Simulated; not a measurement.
# Magnetic order in a calculation of GdOF

GdOF in the tetragonal space group P4/nmm. Collinear spins, PBEsol. Red arrows stand for moments up, blue ones for moments down; the arrows' direction in space is only a way to draw them. Other atoms are drawn small. Thin lines mark a cell that repeats in the calculation.

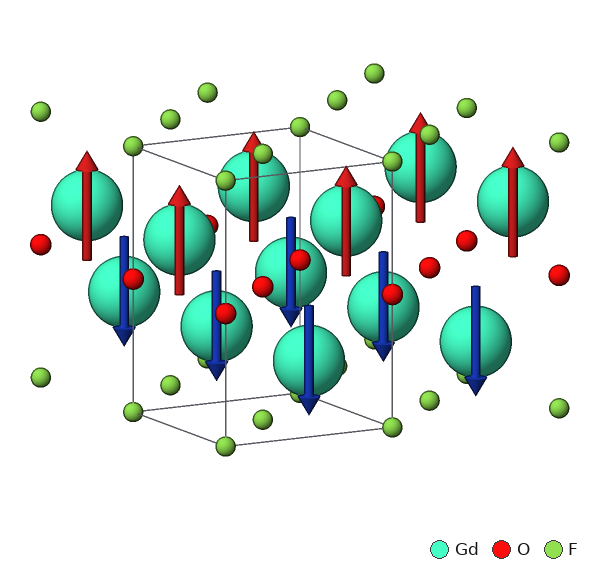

The Gd atoms carry 6.79 μB each, as the program attributes them to the atoms. Counted once each, as many moments point up as down, so the order is antiferromagnetic; the picture shows some atoms more than once. Seen from any one Gd atom, all four Gd at 3.63 Å are antiparallel; all four Gd at 3.89 Å are parallel; all four Gd at 4.21 Å are antiparallel. Without a Hubbard U, PBEsol tends to make the moments of such a compound too small and may leave it a metal where the real one insulates. One run doesn't tell whether another order has a lower energy.

Measured cost: 16 s on 4 threads of Intel Xeon Platinum 8259CL at 2.50GHz (Skylake/Cascade Lake), shared host (SCF, PBEsol, spin-polarised, GdOF, 6 atoms, k-mesh 8×8×6, cutoff 420 eV).
